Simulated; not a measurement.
Single-point calculation of TaNHF3

- system: TaNHF3 (Ta(NH)F3)
- method: RKS PBE0-D4/def2-SVP

The geometry comes from this level: r2SCAN-D4/def2-SVP.

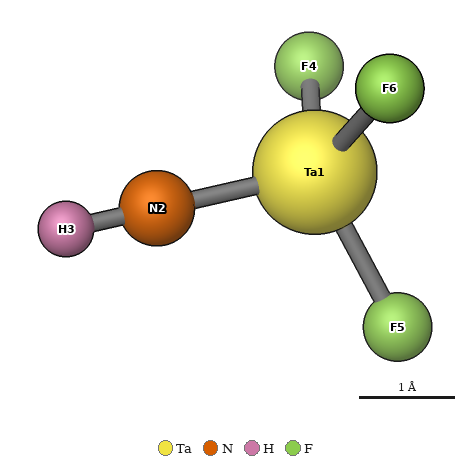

*The structure (ball-and-stick view, seen at a tilt; atoms are numbered from 1 in the order of the input). Sticks mark near contacts.*

Bond lengths as drawn: F–Ta 1.89 Å, H–N 1.01 Å and N–Ta 1.76 Å.

### The input
```yaml
crystal:
  periodic: [false, false, false]
  atoms:
    - {symbol: Ta, position_ang: [-0.006741, -0.003246, -0.473779]}
    - {symbol: N, position_ang: [0.018184, 0.008898, 1.288309]}
    - {symbol: H, position_ang: [0.032709, 0.015770, 2.302338]}
    - {symbol: F, position_ang: [1.783927, -0.002137, -1.064483]}
    - {symbol: F, position_ang: [-0.918529, 1.548216, -1.036867]}
    - {symbol: F, position_ang: [-0.909548, -1.567511, -1.015518]}
basis:
  gaussian: {orbitals: def2-SVP, initial_orbitals: start.molden}
hamiltonian: {xc: pbe0, dispersion: d4}
output: {orbitals: {seedname: orbitals}}
```

Command:
```bash
dft run in.yaml --threads 4 --pin off --events-out ev --progress --plain --max-ram 3916MiB
```

### The program's output
```
Functional definition: PBE0
  name "PBE0"
  cite "Adamo & Barone, J. Chem. Phys. 110, 6158 (1999) doi:10.1063/1.478522"
  cite "Perdew, Burke & Ernzerhof, Phys. Rev. Lett. 77, 3865 (1996) doi:10.1103/PhysRevLett.77.3865"
  parent pbe
  parameter a = 0.25
  parameter kappa = 0.804
  parameter beta = 0.06672455060314922
  exchange = (1 - a)*pbe_x(kappa = kappa, mu = beta*pi^2/3) + a*exact_x
  correlation = pbe_c(beta = beta)
1004 factors; their error is unknown
mean field evaluation 1: about -11197.4290 eV, gradient 4.3e0 eV
mean field evaluation 2: about -11197.4706 eV, gradient 6.8e-2 eV
mean field evaluation 4: about -11197.6061 eV, gradient 8.5e-5 eV
mean field evaluation 8: about -11195.2867 eV, gradient 3.1e1 eV
mean field evaluation 16: about -11197.6061 eV, gradient 8.5e-3 eV
mean field -11197.60607933 eV, -411.5044334054 hartree, gradient 8.7e-5 eV, S^2 0.000000; 1 other end points of the search recorded, 0 dependent functions left out
reference -11197.60612562 eV, -411.5044351065 hartree; 24, 24 occupied and 69, 69 virtual orbitals, 1004 factors
Total energy: -11197.70091864 eV, -411.5079186856 hartree
```

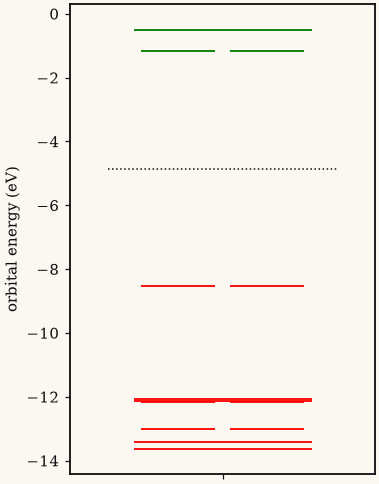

*Orbital energies near the frontier; the dotted line parts filled from empty levels, and levels within 0.02 eV of each other stand side by side.*

Highest filled −8.55 eV, lowest empty −1.16 eV, 7.39 eV apart.

### Results in brief

```csv
quantity,value
outcome,converged
total energy,−11197.7009 eV
mean-field energy,−11197.6061 eV
dispersion energy,−0.0948 eV
SCF solution under orbital rotations,stable
HOMO,−8.55 eV
LUMO,−1.16 eV
hardware,"4 threads of Arm Neoverse V1, 23 GiB of memory available, shared host"
wall time,1.1 s (CPU time 4 s)
peak memory,0.18 GiB
```
